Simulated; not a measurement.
# Zone-centre vibrations of CdS

Greenockite (CdS, space group P6₃mc, No. 186); a = 4.074 Å and c = 6.639 Å. Zone-centre modes computed with LDA by linear response, at the computed lattice constants. Each line is drawn with a width of 8 cm⁻¹, chosen for the plot; the lines are those of transverse modes, and the longitudinal ones of polar modes lie higher.

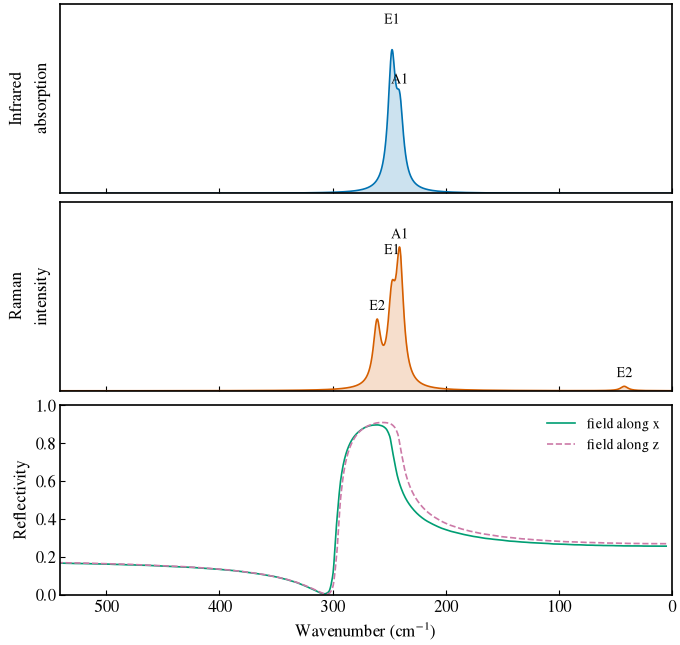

The primitive cell has four atoms, so there are 9 optical modes at the zone centre; they fall on six frequencies. In the infrared spectrum the E1 mode at 247.6 cm⁻¹ is the strongest. The strongest Raman line is the A1 one at 240.5 cm⁻¹. The crystal lacks a centre of inversion, which lets modes appear in both spectra: 241 and 248 cm⁻¹. The modes at 137 and 307 cm⁻¹ have next to no strength in either spectrum. With the field along x more than 80 % of the light is reflected from about 250 to 285 cm⁻¹: the reststrahlen band. The reflectivity treats each mode as an oscillator whose damping is assumed to be 2 % of its frequency.

The run (DFPT phonons and Raman tensors, LDA, CdS, 4 atoms, k-mesh 9×9×4, cutoff 420 eV) took 3.9 min on 4 threads of Intel Xeon 6975P-C (Granite Rapids), shared host.
